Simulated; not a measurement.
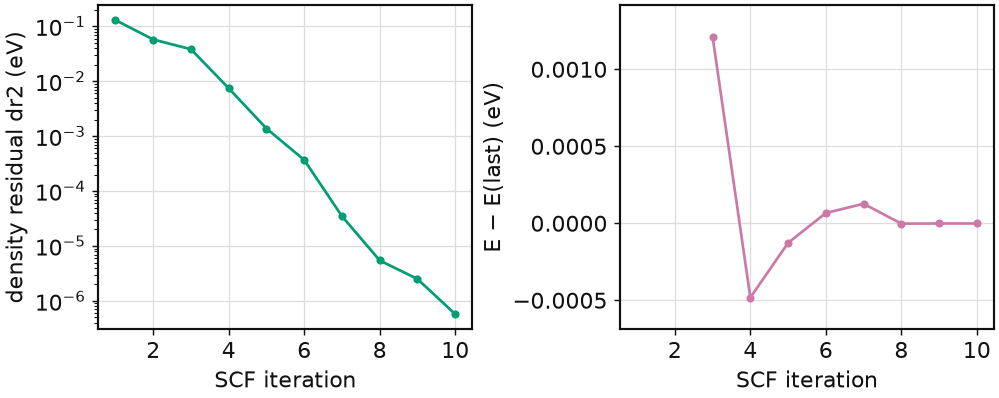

The plot shows the SCF iterations of a calculation: density residual dr2, Harris–Foulkes energy less its last value. The starting density is a sum of atomic densities corrected by a trained network. The first two energies lie far off the scale and aren't drawn.

The run: Hf2S (P1, 6 atoms in the cell), by the program, DFT r2SCAN, scalar-relativistic, plane waves, PAW; cutoff 600 eV, 10×10×4 k-mesh, Gaussian smearing of 0.1 eV.

Was self-consistency reached?

It was still iterating, at step 10, when the time limit ended it. The residual is still falling at the last step (down to 6 × 10⁻⁷). From the first spectrum the program read the system as a metal and chose the Kerker preconditioner.

The r2SCAN single point behind this was stopped at its time limit after 2.9 min of wall time on one thread of Intel Xeon 6975P-C (Granite Rapids). Shared host; development build.
